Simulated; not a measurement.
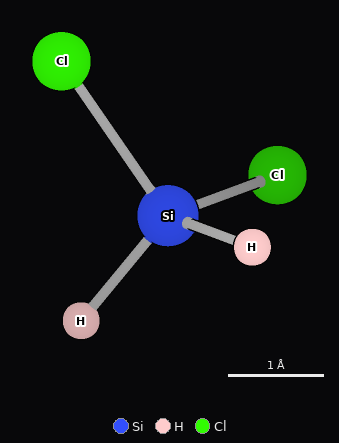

*The input geometry (ball-and-stick view, seen at a tilt).*

Bond lengths as drawn: Cl–Si 2.04 Å and H–Si 1.48 Å.

**Single-point calculation, with input and output: SiH2Cl2**

System: SiH2Cl2.
Method: RKS r2SCAN-D4/def2-TZVPP.

The geometry comes from this level: PBE0-D4/def2-TZVP.

The input:
```yaml
crystal:
  periodic: [false, false, false]
  atoms:
    - {symbol: Si, position_ang: [-1.091403, 0.429021, -0.708669]}
    - {symbol: H, position_ang: [-1.005621, 1.298208, -1.897767]}
    - {symbol: H, position_ang: [-2.480866, 0.076650, -0.359350]}
    - {symbol: Cl, position_ang: [-0.256094, 1.411545, 0.872487]}
    - {symbol: Cl, position_ang: [-0.064226, -1.292097, -1.090307]}
basis:
  gaussian: {orbitals: def2-TZVPP}
hamiltonian: {xc: r2scan, dispersion: d4}
```

Hardware: 2 threads of Arm Neoverse V2, 23 GiB of memory available, shared host.

Launch command:
```bash
dft run in.yaml --threads 2 --pin off --events-out ev --progress --plain --max-ram 4352MiB
```

The program's output:
```
Functional definition: r2SCAN
  name "r2SCAN"
  cite "Furness, Kaplan, Ning, Perdew & Sun, J. Phys. Chem. Lett. 11, 8208 (2020) doi:10.1021/acs.jpclett.0c02405"
  cite "Furness, Kaplan, Ning, Perdew & Sun, J. Phys. Chem. Lett. 11, 9248 (2020) doi:10.1021/acs.jpclett.0c03077"
  parent r2scan
  parameter k0 = 0.174
  parameter k1 = 0.065
  parameter a1 = 4.9479
  exchange = r2scan_x(k0 = k0, k1 = k1, a1 = a1)
  correlation = r2scan_c
994 factors; their error is unknown
mean field evaluation 1: about -32956.2909 eV, gradient 1.6e1 eV
mean field evaluation 2: about -32956.5117 eV, gradient 1.4e1 eV
mean field evaluation 4: about -32956.9143 eV, gradient 1.2e0 eV
mean field evaluation 8: about -32956.8834 eV, gradient 1.2e-1 eV
mean field -32956.88338019 eV, -1211.1431252441 hartree, gradient 2.9e-5 eV, S^2 0.000000; 0 other end points of the search recorded, 0 dependent functions left out
reference -32956.88338960 eV, -1211.1431255899 hartree; 25, 25 occupied and 129, 129 virtual orbitals, 994 factors
Total energy: -32956.90982105 eV, -1211.1440969279 hartree
```

Summary:

- outcome: converged
- total energy: −32956.9098 eV
- mean-field energy: −32956.8834 eV
- dispersion energy: −0.0264 eV
- SCF solution under orbital rotations: stable
- wall time: 2.6 s (CPU time 4.9 s)
- peak memory: 0.42 GiB
